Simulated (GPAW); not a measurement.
# How SnS₂ absorbs light

Berndtite-2T (SnS₂) in the trigonal space group P3̄m1; a = 3.639 Å and c = 5.868 Å. The run used LDA in GPAW, with local fields in the random-phase approximation (RPA), on a mesh of 18 × 18 × 12 k-points, with Lorentzian lines of 0.20 eV full width, widened afterwards by a Gaussian of 0.33 eV to dampen the ripples of the k-mesh. The curve follows from the dielectric function for the field across the optic axis.

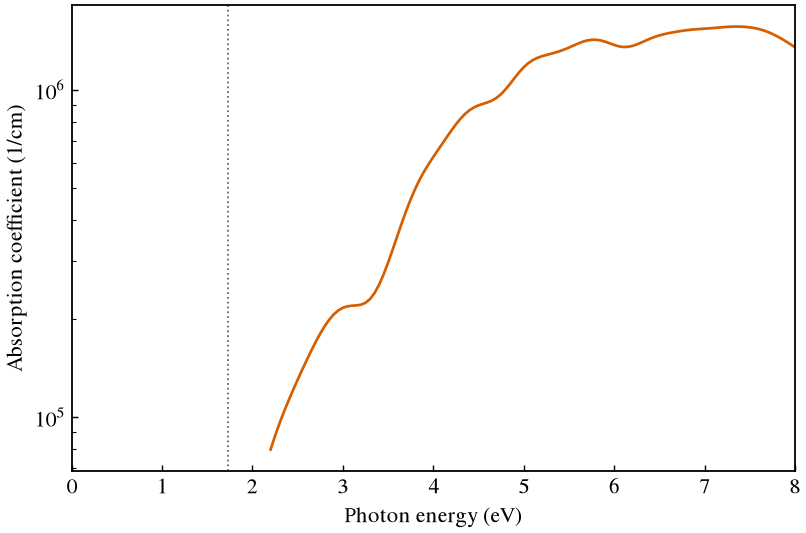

The dotted line marks the smallest vertical gap on the mesh, 1.73 eV. The absorption curve is drawn from 2.2 eV on, since nearer the gap the width of the lines shapes it. At 3.0 eV the coefficient is 220000 per cm, so the intensity falls to 1/e within 46.3 nm.

Small bumps, above all near the onset, can be left over from the k-mesh. The attraction between electron and hole is left out; it would move strength to lower energies. The smallest gap of all, 1.21 eV on the mesh, is indirect; the weak absorption that sets in there needs phonons and is missing here. LDA as a rule gives too small gaps, so direct absorption probably starts at a higher energy in the real crystal. Spin–orbit coupling, sizeable for Sn, isn't included.

Values given without a source come from calculations.

Measured cost of this study's runs, whether or not they are used above (GPAW, LDA, SnS2, 3 atoms, cutoff 250 eV), all on 1 thread of Intel Xeon 6975P-C (Granite Rapids), shared host:

| run | k-mesh | local-field cutoff | wall time |
| --- | --- | --- | --- |
| SCF | 9×9×4 | – | 5.2 s |
| states at fixed density | 18×18×12 | – | 2.4 min |
| dielectric function | 18×18×12 | 60 eV | 28 s |

Each time is that of one step. Some steps read the files of earlier runs, which need not all be listed here.
